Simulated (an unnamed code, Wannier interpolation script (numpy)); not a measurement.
## CaHg: cost and accuracy of the Hall conductivities

Aim: repeat the whole chain for CaHg with tighter settings, and see what each step buys.

Main program and level: unnamed code; PBE, plane waves, spinors with spin–orbit coupling; Wannier interpolation.

## Step 1: The structure

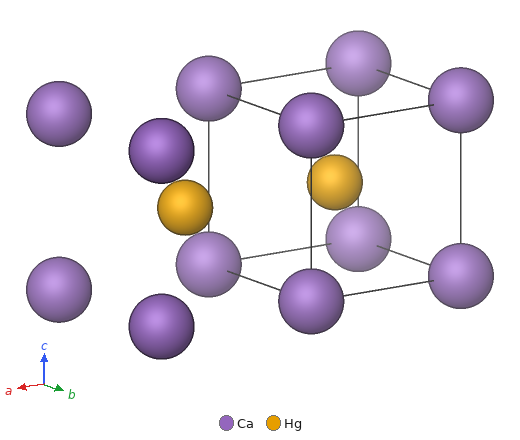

The starting structure, seen from a free direction (calcium purple, mercury orange). 2×1×1 cells are drawn. Some periodic images of atoms are drawn too.

The cell is taken from the Materials Project. The cell comes from a database of computed structures and need not be a phase that has been made.

## Step 2: The state with spin–orbit coupling, the unnamed code

Without spin–orbit coupling the spin Hall conductivity of a non-magnetic crystal vanishes, so the run uses two-component states. It also sets the energy scale for the windows of the Wannier step. A path through the zone is solved too, as a test for the model.

The input, input.yaml:

```yaml
crystal:
  lattice:
    - [3.75465468, 0.0, 0.0]
    - [0.0, 3.75465468, 0.0]
    - [0.0, 0.0, 3.75465468]
  atoms:
    - { symbol: Ca, position: [0.0, 0.0, 0.0] }
    - { symbol: Hg, position: [0.5, 0.5, 0.5] }
kpoints:
  mp_grid: { grid: [5, 5, 5] }
  band_path:
    path:
      - [0.0, 0.0, 0.0]
      - [0.0, 0.5, 0.0]
      - [0.5, 0.5, 0.0]
      - [0.0, 0.0, 0.0]
      - [0.5, 0.5, 0.5]
      - [0.0, 0.5, 0.0]
    npoints: 15
scf:
  occupations: { method: fermi_dirac, width: 0.05 }
  n_extra_bands: 24
  max_iter: 120
hamiltonian:
  xc: pbe
magnetization:
  noncollinear: true
  spin_orbit: true
output:
  write_bands: true
  eigenvalues: true
checkpoint:
  write: ck
```

The run is started by

```console
$ dft run input.yaml --threads 2 --pin off --max-ram 5120MiB --backend cpu --events-out ev --progress --plain --runs-dir out
```

Numbers of over 12 decimals in the logs are rounded to 6 here.

What it wrote:

```text
scf.n_extra_bands = 24 over 30 filled bands (N_el = 30.0): the run solves 54 bands
Engine: dft, aarch64-unknown-linux-gnu
Pseudopotentials: kind: paw_fr
Pseudopotential: Ca, paw_fr, valence charge 10, recommended cutoff 420 eV (normal), Ca.paw#standard-fr
Pseudopotential: Hg, paw_fr, valence charge 20, recommended cutoff 420 eV (normal), Hg.paw#standard-fr
Functional definition: PBE
[...]
k-point 0: bands = [... 26 lower, 4.8395, 4.8395, 12.8241, 12.8241, 12.8241, 12.8241, 14.5489, 14.5489, ... 20 higher]
  k-point 1: bands = [... 26 lower, 4.8116, 4.8116, 11.6182, 11.6182, 12.7970, 12.7970, 13.8819, 13.8819, ... 20 higher]
  k-point 2: bands = [... 26 lower, 5.7736, 5.7736, 8.9428, 8.9428, 12.7499, 12.7499, 13.2295, 13.2295, ... 20 higher]
  k-point 9: bands = [... 26 lower, 7.9417, 7.9417, 10.3177, 10.3177, 10.8638, 10.8638, 11.9958, 11.9958, ... 20 higher]
[key lines of the parts left out:]
SCF converged after 8 iterations
Magnetization: |M| = 0.0000 μB,  M = (+0.0000, +0.0000, +0.0000) μB
Free energy (F): -15672.224597 eV
Fermi energy:    10.929876 eV
```

The job ended after 13 s (2 threads of Arm Neoverse V2, shared host; peak memory 0.51 GiB; 26 s of CPU time).

This step gave:

- Fermi energy: 10.93 eV

The run, held to time reversal, converged; its Fermi energy lies at 10.93 eV on this program's zero.

## Step 3: The Wannier set

The dense sums are done on a tight-binding model made from this coarse mesh. The frozen window covers the Fermi energy, where the model has to be best; the outer window reaches high to give the trial orbitals states to project on.

Trial orbitals: Ca 4s, Ca 4p, Ca 3d, Hg 6s, Hg 6p and Hg 5d (36 spinor functions). The windows are counted from the Fermi energy of the run before: outer to 28.0 eV above it, frozen to 2.0 eV.

input.yaml, the sections that differ from step 2:

```yaml
kpoints:
  mp_grid: { grid: [5, 5, 5] }
checkpoint:
  read: ck
output:
  wannier:
    kmesh: [3, 3, 3]
    projections:
      - { species: Ca, l: s, shell: 4 }
      - { species: Ca, l: p, shell: 4 }
      - { species: Ca, l: d, shell: 3 }
      - { species: Hg, l: s, shell: 6 }
      - { species: Hg, l: p, shell: 6 }
      - { species: Hg, l: d, shell: 5 }
    seedname: w
    disentanglement: { window: [2.64, 38.94], frozen_window: [2.64, 12.93] }
# crystal, scf, hamiltonian, magnetization: as in step 2
```

What it wrote:

```text
Ca: the file doesn't list 3d, so it is added from the neutral free atom; the dataset's partial waves leave at most 8.5e-3 of an orbital's norm unspanned inside its sphere
Ca: the file doesn't list 4p, so it is added from the neutral free atom; the dataset's partial waves leave at most 1.1e-3 of an orbital's norm unspanned inside its sphere
[...]
k-point 0: bands = [... 26 lower, 4.8394, 4.8394, 12.8242, 12.8242, 12.8242, 12.8242, 14.5488, 14.5488, ... 20 higher]
  k-point 1: bands = [... 26 lower, 4.8114, 4.8114, 11.6183, 11.6183, 12.7972, 12.7972, 13.8820, 13.8820, ... 20 higher]
  k-point 2: bands = [... 26 lower, 5.7736, 5.7736, 8.9429, 8.9429, 12.7501, 12.7501, 13.2296, 13.2296, ... 20 higher]
  k-point 9: bands = [... 26 lower, 7.9417, 7.9417, 10.3177, 10.3177, 10.8638, 10.8638, 11.9958, 11.9958, ... 20 higher]
[key lines of the parts left out:]
SCF converged after 3 iterations
Magnetization: |M| = 0.0000 μB,  M = (+0.0000, +0.0000, +0.0000) μB
Free energy (F): -15672.224597 eV
Fermi energy:    10.929908 eV
```

Run time: 14 s. Hardware: 2 threads; peak memory 0.55 GiB; 27 s of CPU time.

The run wrote the overlaps, projections and energies for the next step.

## Step 4: Sums over the zone

The spin Berry curvature peaks sharply where spin–orbit coupling splits states near the Fermi energy, so the sum is repeated on finer meshes, and a temperature smooths the occupation step.

A script picks the subspace from the projections, lowers the spread by a short descent, and takes spin and orbital operators from the orthonormalised projections. Pairs of states closer than 0.02 eV are damped in the spin and orbital sums (the key broadening serves the optics alone). Meshes are rounded to multiples of the Wannier mesh, and the results are averaged over the point group, which imposes its zeros and equalities. The tops of the windows are set anew from the energies on the Wannier mesh. The key l_leaves_out drops the listed p shells from the orbital operator. 

The input, berry.in:

```
seed = w
model = projections
fermi_energy = 10.92988
temperature = 300
threads = 2
electrons = 14
meshes = 21 21 21  45 45 45  66 66 66
reduce_mesh = true
outer_window = 2.64 38.91
frozen_window = 2.64 12.93
subspace_iterations = 15
spread_steps = 150
start = atomic
l_leaves_out = 2 5  # p shells of the metals
broadening = 0.1
bands_file = bands.tsv
path = 0 0 0  0 0.5 0  0.5 0.5 0  0 0 0  0.5 0.5 0.5  0 0.5 0
check_window = 1.5
```

The run is started by

```console
$ python berry.py berry.in
```

What it wrote:

```text
Wannier interpolation of Berry-phase quantities

 bands 86, functions 36, k-points 27 (3 3 3), neighbours 6
 states in the outer window: 66 to 68; frozen: 16 to 18
 subspace: Omega_I = 32.6136 A^2 after 15 iterations; least singular value of the projections 1.05e-01; spread descent 118 steps; share on the trial orbitals 0.9836
 total spread 39.6335 A^2
   n      centre (A)                     spread (A^2)
   1   -0.9302   -0.0001   -0.0001     1.4033
   2   -0.0001   -0.9302    0.0000     1.4032
   3    0.0000    0.0000    0.9303     1.4034
   4    0.0000    0.0000   -0.9301     1.4032
   5    0.9302   -0.0001   -0.0001     1.4032
   6    0.9302    0.0000    0.0000     1.4033
[...]
sums are averaged over 96 operations of the point group (48 with time reversal)
 Fermi level of the model for 14 electrons at 300 K: 10.9992 eV (+69 meV from the typed one)

 bands on the path within 1.5 eV of the Fermi level: miss against the run's own, r.m.s. 276.2 meV, largest 873 meV (347 levels)
 model ready after 7 s

 anomalous Hall conductivity at the Fermi level (S/cm)
   mesh            T = 0: yz          zx          xy    |  T: yz          zx          xy       seconds   points summed
   21   21   21          0.0         0.0         0.0  |         0.0         0.0         0.0      11.7      9261
   45   45   45          0.0         0.0         0.0  |         0.0         0.0         0.0       4.2      3240
   66   66   66          0.0         0.0         0.0  |         0.0         0.0         0.0      12.4      9828
 mesh 21 21 21: spin Hall z:xy x:yz y:zx     -11.1     -11.1     -11.1; orbital     396.9     396.9     396.9; Nernst   0.000   0.000   0.000
 mesh 45 45 45: spin Hall z:xy x:yz y:zx     -19.9     -19.9     -19.9; orbital     397.1     397.1     397.1; Nernst   0.000   0.000   0.000
 mesh 66 66 66: spin Hall z:xy x:yz y:zx     -21.1     -21.1     -21.1; orbital     398.3     398.3     398.3; Nernst   0.000   0.000   0.000
 largest part removed by the averaging on the shifted mesh 21 21 21 (noise of model and mesh): ahc 1, shc 18, ohc 9

 at the Fermi level, T = 300 K: states below 13.999, density of states 0.815 /eV a cell
[...]
plasma energies xx yy zz (eV):    6.868    6.868    6.868
[...]
spin Hall conductivity ((hbar/e) S/cm); rows current, columns field
   x         0.0        0.0        0.0
             0.0        0.0      -21.1
             0.0       21.1        0.0
   y         0.0        0.0       21.1
             0.0        0.0        0.0
           -21.1        0.0        0.0
   z         0.0      -21.1        0.0
            21.1        0.0        0.0
             0.0        0.0        0.0
 orbital (atom-centred) Hall conductivity ((hbar/e) S/cm); rows current, columns field
   x         0.0        0.0        0.0
             0.0        0.0      398.3
             0.0     -398.3        0.0
   y         0.0        0.0     -398.3
             0.0        0.0        0.0
           398.3        0.0        0.0
   z         0.0      398.3        0.0
          -398.3        0.0        0.0
             0.0        0.0        0.0
[...]
done after 35 s
```

The job ended after 36 s (2 threads; peak memory 0.24 GiB).

The model misses the run's bands near the Fermi energy by more than 50 meV r.m.s. or 400 meV, so its sums are not taken as properties.

Read from the output:

| Property | Result |
| --- | --- |
| least singular value of the projections | 0.1045 |
| miss along the path near the Fermi energy, r.m.s. | 0.2762 eV |
| miss along the path near the Fermi energy, largest | 0.8727 eV |

## Step 5: The state with spin–orbit coupling, the unnamed code

The chain is run anew with the self-consistent mesh, the Wannier mesh and the top of the frozen window raised together, so their effects aren't told apart.

input.yaml, the sections that differ from step 3:

```yaml
kpoints:
  mp_grid: { grid: [6, 6, 6] }
  band_path:
    path:
      - [0.0, 0.0, 0.0]
      - [0.0, 0.5, 0.0]
      - [0.5, 0.5, 0.0]
      - [0.0, 0.0, 0.0]
      - [0.5, 0.5, 0.5]
      - [0.0, 0.5, 0.0]
    npoints: 15
output:
  write_bands: true
  eigenvalues: true
checkpoint:
  write: ck
# crystal, scf, hamiltonian, magnetization: as in step 3
```

The run is started by

```console
$ dft run input.yaml --threads 2 --pin off --max-ram 5120MiB --backend cpu --events-out ev --progress --plain --runs-dir out
```

What it wrote:

```text
[...]
Crystal: 2 atoms, lattice volume = 52.931 Å³
Basis set: ecut = 420 eV, 1021 PW (Γ)
Bands: 54, of which v1, the nominal top of the filled ones, is band 30 counted from 1 (29 counted from 0)
Symmetry: 48 space group operations + 48 with time reversal
[...]
k-points: 20 of 216
Projection manifold: j_resolved (fully-relativistic pseudo-atomic orbitals)
[...]
k-point 0: bands = [... 26 lower, 4.8507, 4.8507, 12.8297, 12.8297, 12.8297, 12.8297, 14.5501, 14.5501, ... 20 higher]
  k-point 1: bands = [... 26 lower, 4.8299, 4.8299, 12.0139, 12.0139, 12.8100, 12.8100, 14.0189, 14.0189, ... 20 higher]
  k-point 2: bands = [... 26 lower, 5.2633, 5.2633, 9.7946, 9.7946, 12.7682, 12.7682, 13.3953, 13.3953, ... 20 higher]
  k-point 19: bands = [... 26 lower, 9.3341, 9.3341, 9.8279, 9.8279, 10.5761, 10.5761, 10.5761, 10.5761, ... 20 higher]
[key lines of the parts left out:]
SCF converged after 9 iterations
Magnetization: |M| = 0.0000 μB,  M = (+0.0000, +0.0000, +0.0000) μB
Free energy (F): -15672.196462 eV
Fermi energy:    11.092236 eV
```

Run time: 16 s. Hardware: 2 threads; peak memory 0.51 GiB.

Read from the output:

| Property | Result |
| --- | --- |
| Fermi energy | 11.09 eV |

The run, held to time reversal, converged; its Fermi energy lies at 11.09 eV on this program's zero.

Against the run before, the free energy moves by 14 meV an atom.

## Step 6: Overlaps and projections

The Wannier step is made anew for this run.

Trial orbitals: Ca 4s, Ca 4p, Ca 3d, Hg 6s, Hg 6p and Hg 5d (36 spinor functions). The windows are counted from the Fermi energy of the run before: outer to 28.0 eV above it, frozen to 3.0 eV.

input.yaml, the sections that differ from step 5:

```yaml
kpoints:
  mp_grid: { grid: [6, 6, 6] }
checkpoint:
  read: ck
output:
  wannier:
    kmesh: [4, 4, 4]
    projections:
      - { species: Ca, l: s, shell: 4 }
      - { species: Ca, l: p, shell: 4 }
      - { species: Ca, l: d, shell: 3 }
      - { species: Hg, l: s, shell: 6 }
      - { species: Hg, l: p, shell: 6 }
      - { species: Hg, l: d, shell: 5 }
    seedname: w
    disentanglement:
      window: [2.65, 39.11]
      frozen_window: [2.65, 14.09]
      conv_tol: 1.0e-07
      mix: 1.0
    minimise: true
    conv_tol: 1.0e-05
    max_iter: 1500
    write_tb: true
# crystal, scf, hamiltonian, magnetization: as in step 5
```

What it wrote:

```text
[...]
Crystal: 2 atoms, lattice volume = 52.931 Å³
Basis set: ecut = 420 eV, 1021 PW (Γ)
Bands: 54, of which v1, the nominal top of the filled ones, is band 30 counted from 1 (29 counted from 0)
Symmetry: 48 space group operations + 48 with time reversal
[...]
k-points: 20 of 216
Projection manifold: j_resolved (fully-relativistic pseudo-atomic orbitals)
[...]
k-point 2: bands = [... 26 lower, 5.2632, 5.2632, 9.7946, 9.7946, 12.7683, 12.7683, 13.3954, 13.3954, ... 20 higher]
  k-point 19: bands = [... 26 lower, 9.3340, 9.3340, 9.8279, 9.8279, 10.5762, 10.5762, 10.5762, 10.5762, ... 20 higher]
Wannier search: line search 1 of at most 1500: gauge-dependent spread (as the search counts it) 23.3712178 Å², largest recent change 9.3e0 Å² and fall left 8.9e-2 Å² against conv_tol 1.0e-5 Å², 0 stops escaped
[key lines of the parts left out:]
SCF converged after 3 iterations
Magnetization: |M| = 0.0000 μB,  M = (+0.0000, +0.0000, +0.0000) μB
Free energy (F): -15672.196462 eV
Fermi energy:    11.092241 eV
```

The job ended after 33 s (2 threads; peak memory 0.77 GiB; 63 s of CPU time).

Numbers from this step:

| Quantity | Value |
| --- | --- |
| gauge-invariant spread | 35.66 Å² |
| total spread | 44.33 Å² |
| line searches of the spread | 40 |
| subspace iterations | 48 |
| mean miss of frozen states between mesh points | 0.004168 eV |

The run warns that some states missed the solver's threshold; the test on the path below shows whether that reached the model.

## Step 7: Sums over the zone

The script again builds its own model from the overlaps and sums it.

The input, berry.in:

```
seed = w
model = projections
fermi_energy = 11.09224
temperature = 300
threads = 2
electrons = 14
meshes = 20 20 20  44 44 44  68 68 68
reduce_mesh = true
outer_window = 2.65 38.80
frozen_window = 2.65 14.09
subspace_iterations = 15
spread_steps = 150
start = atomic
broadening = 0.2
bands_file = bands.tsv
path = 0 0 0  0 0.5 0  0.5 0.5 0  0 0 0  0.5 0.5 0.5  0 0.5 0
check_window = 1.5
```

The run is started by

```console
$ python berry.py berry.in
```

What it wrote:

```text
Wannier interpolation of Berry-phase quantities

 bands 88, functions 36, k-points 64 (4 4 4), neighbours 6
 states in the outer window: 62 to 68; frozen: 16 to 20
 subspace: Omega_I = 35.7630 A^2 after 15 iterations; least singular value of the projections 1.05e-01; spread descent 40 steps; share on the trial orbitals 0.9880
 total spread 58.7553 A^2
   n      centre (A)                     spread (A^2)
   1    0.0000    0.0000    0.0000     2.1548
   2    0.0000    0.0000    0.0000     2.1548
   3    0.0000    0.0000    0.0000     2.8003
   4    0.0000    0.0000    0.0000     2.8003
   5    0.0000    0.0000    0.0000     2.8001
   6    0.0000    0.0000    0.0000     2.8001
[...]
sums are averaged over 96 operations of the point group (48 with time reversal)
 Fermi level of the model for 14 electrons at 300 K: 11.0190 eV (-73 meV from the typed one)

 bands on the path within 1.5 eV of the Fermi level: miss against the run's own, r.m.s. 23.9 meV, largest 54 meV (384 levels)
 model ready after 8 s

 anomalous Hall conductivity at the Fermi level (S/cm)
   mesh            T = 0: yz          zx          xy    |  T: yz          zx          xy       seconds   points summed
   20   20   20          0.0         0.0         0.0  |         0.0         0.0         0.0       9.3      8000
   44   44   44          0.0         0.0         0.0  |         0.0         0.0         0.0       4.2      3584
   68   68   68          0.0         0.0         0.0  |         0.0         0.0         0.0      12.3     10560
 mesh 20 20 20: spin Hall z:xy x:yz y:zx      27.6      27.6      27.6; orbital     680.8     680.8     680.8; Nernst   0.000   0.000   0.000
 mesh 44 44 44: spin Hall z:xy x:yz y:zx      27.8      27.8      27.8; orbital     680.2     680.2     680.2; Nernst   0.000   0.000   0.000
 mesh 68 68 68: spin Hall z:xy x:yz y:zx      27.4      27.4      27.4; orbital     679.4     679.4     679.4; Nernst   0.000   0.000   0.000
 largest part removed by the averaging on the shifted mesh 20 20 20 (noise of model and mesh): ahc 0, shc 9, ohc 15

 at the Fermi level, T = 300 K: states below 13.999, density of states 1.259 /eV a cell
[...]
plasma energies xx yy zz (eV):    5.498    5.498    5.498
[...]
spin Hall conductivity ((hbar/e) S/cm); rows current, columns field
   x         0.0        0.0        0.0
             0.0        0.0       27.4
             0.0      -27.4        0.0
   y         0.0        0.0      -27.4
             0.0        0.0        0.0
            27.4        0.0        0.0
   z         0.0       27.4        0.0
           -27.4        0.0        0.0
             0.0        0.0        0.0
 orbital (atom-centred) Hall conductivity ((hbar/e) S/cm); rows current, columns field
   x         0.0        0.0        0.0
             0.0        0.0      679.4
             0.0     -679.4        0.0
   y         0.0        0.0     -679.4
             0.0        0.0        0.0
           679.4        0.0        0.0
   z         0.0      679.4        0.0
          -679.4        0.0        0.0
             0.0        0.0        0.0
[...]
done after 33 s
```

It took 34 s on 2 threads; peak memory 0.32 GiB.

Counting electrons on the dense mesh moves the Fermi energy by -73 meV from the typed one; the mesh and smearing of the self-consistent run and the miss of the model all enter. All sums of the script use the moved value.

The model follows the run's bands within 1.5 eV of the Fermi energy to 24 meV r.m.s. and 54 meV at worst, inside the 50 and 400 meV that were set as limits.

On the meshes from coarse to fine the spin Hall component z:xy at 300 K reads 28, 28 and 27 (hbar/e) S/cm. The value is small.

## Step 8: SCF on spinors, the unnamed code

The chain is run anew with the self-consistent mesh, the Wannier mesh and the top of the frozen window raised together, so their effects aren't told apart.

input.yaml, the sections that differ from step 6:

```yaml
kpoints:
  mp_grid: { grid: [7, 7, 7] }
  band_path:
    path:
      - [0.0, 0.0, 0.0]
      - [0.0, 0.5, 0.0]
      - [0.5, 0.5, 0.0]
      - [0.0, 0.0, 0.0]
      - [0.5, 0.5, 0.5]
      - [0.0, 0.5, 0.0]
    npoints: 15
output:
  write_bands: true
  eigenvalues: true
checkpoint:
  write: ck
# crystal, scf, hamiltonian, magnetization: as in step 6
```

The run is started by

```console
$ dft run input.yaml --threads 2 --pin off --max-ram 5120MiB --backend cpu --events-out ev --progress --plain --runs-dir out
```

What it wrote:

```text
[...]
Crystal: 2 atoms, lattice volume = 52.931 Å³
Basis set: ecut = 420 eV, 1021 PW (Γ)
Bands: 54, of which v1, the nominal top of the filled ones, is band 30 counted from 1 (29 counted from 0)
Symmetry: 48 space group operations + 48 with time reversal
[...]
k-points: 20 of 343
Projection manifold: j_resolved (fully-relativistic pseudo-atomic orbitals)
[...]
k-point 0: bands = [... 26 lower, 4.8322, 4.8322, 12.8226, 12.8226, 12.8226, 12.8226, 14.5458, 14.5458, ... 20 higher]
  k-point 1: bands = [... 26 lower, 4.8163, 4.8163, 12.2480, 12.2480, 12.8081, 12.8081, 14.1001, 14.1001, ... 20 higher]
  k-point 2: bands = [... 26 lower, 4.9340, 4.9340, 10.4504, 10.4504, 12.7737, 12.7737, 13.5465, 13.5465, ... 20 higher]
  k-point 19: bands = [... 26 lower, 8.3911, 8.3911, 10.1605, 10.1605, 10.7256, 10.7256, 11.4782, 11.4782, ... 20 higher]
[key lines of the parts left out:]
SCF converged after 9 iterations
Magnetization: |M| = 0.0000 μB,  M = (+0.0000, +0.0000, +0.0000) μB
Free energy (F): -15672.182216 eV
Fermi energy:    10.931307 eV
```

Elapsed: 15 s, on 2 threads; peak memory 0.51 GiB; 31 s of CPU time.

Read from the output:

| Property | Result |
| --- | --- |
| Fermi energy | 10.93 eV |

The run, held to time reversal, converged; its Fermi energy lies at 10.93 eV on this program's zero.

Against the run before, the free energy moves by 7.1 meV an atom.

[end of part 1 of 2]

[Logs and program files are shortened in this print: banners, set-up blocks, solver, clock and traceback lines can be left out without a mark of their own.]

[Logs are printed without paths, hosts, clocks, repeated set-up lines and the standing remarks that a program may print on its own settings, such as how far it seeks lower states.]

[Hosts, paths, dates, database ids (printed as entryN), source tags and the programs' standing remarks are cut or masked in the printed files.]

[Where a cell is said to come from a database of computed structures, the database is the Materials Project.]

[Lattice constants of own cells that a recipe calls measured were typed without a cited source.]
